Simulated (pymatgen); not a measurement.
# X-ray powder lines of KCrF₃

KCrF₃, tetragonal, space group I4/mcm (No. 140), with a = 6.052 Å and c = 8.022 Å. What is shown is a simulation from the crystal structure: Cu Kα₁ radiation (1.5406 Å), from 5° to 50°, kinematic theory, the atoms at rest. Lines under 1 % of the strongest are left out.

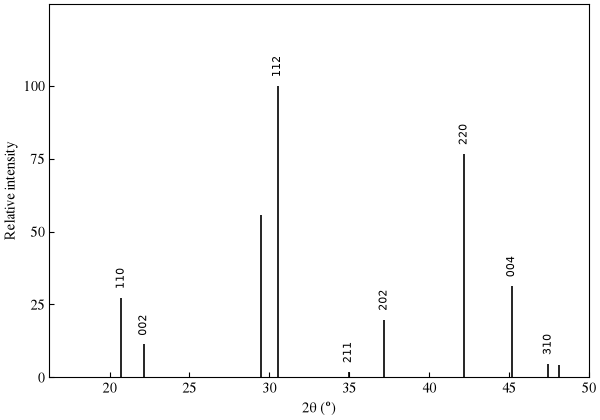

The highest line, (112), stands at 2θ = 30.52° (d = 2.927 Å). The next strongest, (220) at 42.20°, reaches 77 % of it. Towards low angles the pattern ends with (110) at 20.74°, from planes 4.280 Å apart. For every line h + k + l is even: the cell is body-centred, and the other reflections cancel.

The nine strongest lines:

```
2θ (°)  d (Å)  hkl  planes  relative intensity
 20.74  4.280  110       4                  27
 22.14  4.011  002       2                  11
 29.49  3.026  200       4                  56
 30.52  2.927  112       8                 100
 37.19  2.416  202       8                  20
 42.20  2.140  220       4                  77
 45.17  2.006  004       2                  31
 47.47  1.914  310       8                   5
 48.16  1.888  222       8                   4
```

Run time: 2.5 s on 1 thread of Arm Neoverse N1, shared host (pymatgen, X-ray powder pattern, KCrF3).
